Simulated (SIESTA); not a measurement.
**C: 7 runs along one coordinate**

System: C (P6₃/mmc, 4 atoms in the cell).
Method: Kohn-Sham DFT of a periodic cell, PW91, PseudoDojo 0.4 standard NC, numerical atomic orbitals, no spin polarisation (SIESTA 5.4.2).

The 7 runs differ only in the geometry, by an even scaling of the cell at fixed fractional positions. The structure derives from an entry of the Crystallography Open Database.

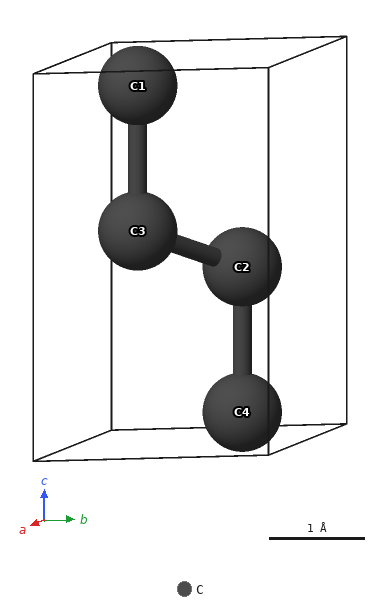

Figure 1. The structure of run 4 (ball-and-stick view of the cell of the calculation, seen slightly off an axis; atoms are numbered from 1 in the order of the input).

## Input of run 4
```
SystemName                      Carbon
SystemLabel                     C
NumberOfSpecies                 1
NumberOfAtoms                   4
%block ChemicalSpeciesLabel
  1   6 C
%endblock ChemicalSpeciesLabel

LatticeConstant                 1.0 Ang
%block LatticeVectors
     2.5221000000     0.0000000000     0.0000000000
    -1.2610500000     2.1842026709     0.0000000000
     0.0000000000     0.0000000000     4.1186000000
%endblock LatticeVectors
AtomicCoordinatesFormat         Fractional
%block AtomicCoordinatesAndAtomicSpecies
     0.6666666667     0.3333333333     0.9375000000  1  C
     0.3333333333     0.6666666667     0.4375000000  1  C
     0.6666666667     0.3333333333     0.5625000000  1  C
     0.3333333333     0.6666666667     0.0625000000  1  C
%endblock AtomicCoordinatesAndAtomicSpecies

%block kgrid.MonkhorstPack
   12   0   0  0.0
    0  12   0  0.0
    0   0   7  0.0
%endblock kgrid.MonkhorstPack
XC.Functional                   GGA
XC.Authors                      PW91
PAO.BasisSize                   DZP
PAO.EnergyShift                 0.002 Ry
Mesh.Cutoff                     500 Ry
OccupationFunction              FD
ElectronicTemperature           0.05 eV
MaxSCFIterations                120
SCF.MustConverge                false
SCF.Mixer.Method                Pulay
SCF.Mixer.Weight                0.25
SCF.Mixer.History               8
SCF.DM.Tolerance                5.0e-05
SCF.H.Tolerance                 1.0e-03 eV
WriteForces                     true
Charge.Mulliken                 end
```

Command:
```bash
siesta < C.fdf > C.out 2>&1
```

Lattice vectors (Å) and fractional positions of run 4:
```
   2.522100    0.000000    0.000000
  -1.261050    2.184203    0.000000
   0.000000    0.000000    4.118600
C   0.666667  0.333333  0.937500
C   0.333333  0.666667  0.437500
C   0.666667  0.333333  0.562500
C   0.333333  0.666667  0.062500
```

Run 2 differs from it as follows:
```diff
-     2.5221000000     0.0000000000     0.0000000000
-    -1.2610500000     2.1842026709     0.0000000000
-     0.0000000000     0.0000000000     4.1186000000
+     2.4880133891     0.0000000000     0.0000000000
+    -1.2440066945     2.1546827999     0.0000000000
+     0.0000000000     0.0000000000     4.0629364197
```

## Results, with one run withheld

| run | volume per atom (Å³) | free energy per atom, from the lowest run given (meV) | pressure (GPa) | gap on the mesh (eV) |
| --- | --- | --- | --- | --- |
| 1 | 5.332 | 63.56 | 43.93 | 3.37 |
| 2 | 5.445 | ? | ? | ? |
| 3 | 5.559 | 17.49 | 21.91 | 3.50 |
| 4 | 5.672 | 5.47 | 12.20 | 3.57 |
| 5 | 5.786 | 0.00 | 3.40 | 3.62 |
| 6 | 5.899 | 0.47 | −4.61 | 3.68 |
| 7 | 6.012 | 6.39 | −11.94 | 3.73 |

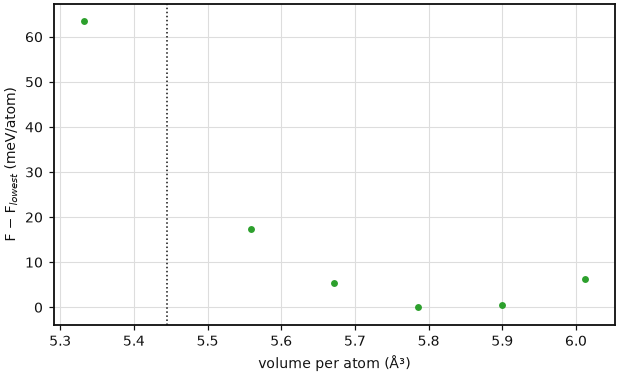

Figure 2. Free energy per atom of the runs given; the dotted line marks run 2.

Estimate the energy of run 2 from the others.

A cubic polynomial in V^(−2/3) (the Birch–Murnaghan form), fitted to the 6 runs given, misses them by at most 0.03 meV per atom. With x = V^(−2/3) − 0.31329 Å⁻², it reads F = 3.3902 + 1668 x + 1.7784e+05 x² − 1.4657e+05 x³ (meV per atom). At run 2 it gives 36.72 meV per atom, and the run itself gives 36.63. The slope of the fit gives a pressure −dF/dV of 32.41 GPa there, and the run prints 32.35 GPa. The two needn't agree exactly: the fit is approximate, and the printed stress is taken on a finite basis. The fit has its minimum at 5.832 Å³ per atom, where V d²F/dV² gives 418 GPa. Cell shape and fractional positions are held, so this is the stiffness under even scaling; the relaxed bulk modulus wasn't computed. The gap on the mesh goes, without turning, from 3.37 eV in run 1 to 3.73 eV in run 7; run 2 has 3.44 eV. These are gaps of this functional on this mesh, which can miss the band edges; they aren't the measured gap.

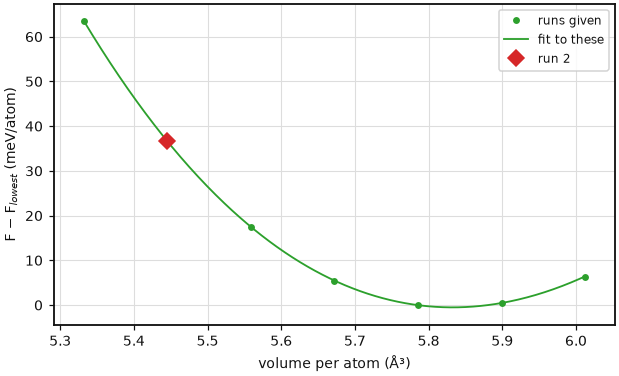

Figure 3. The fit and the withheld run.

## Some lines of the output (run 2)
```
[...]
outcell: Cell volume (Ang**3)        :     21.7809
stepf: Fermi-Dirac step function
siesta: Etot    =      -655.124120
siesta: FreeEng =      -655.124120
        iscf     Eharris(eV)        E_KS(eV)     FreeEng(eV)     dDmax    Ef(eV) dHmax(eV)
siesta: E_KS(eV) =             -655.3444
siesta: E_KS - E_eggbox =      -655.3444
siesta: Etot    =      -655.344393
siesta: FreeEng =      -655.344393
siesta:         Fermi =      -4.746237
siesta: Cell volume =         21.780913 Ang**3
    Orbital volume contribution        =           2.748320 eV
```

Notes on the run: xc_check: WARNING: Pseudopotential generated with GGA PBE functional. With a small basis of atomic orbitals these values can differ much from converged plane-wave results.

Run times: 7 timed runs behind this (PW91 single point; inputs of 4 atoms) needed 68 to 88 s of wall time each (median 72 s), on one thread of Arm Neoverse V2. The hosts were shared with other jobs.
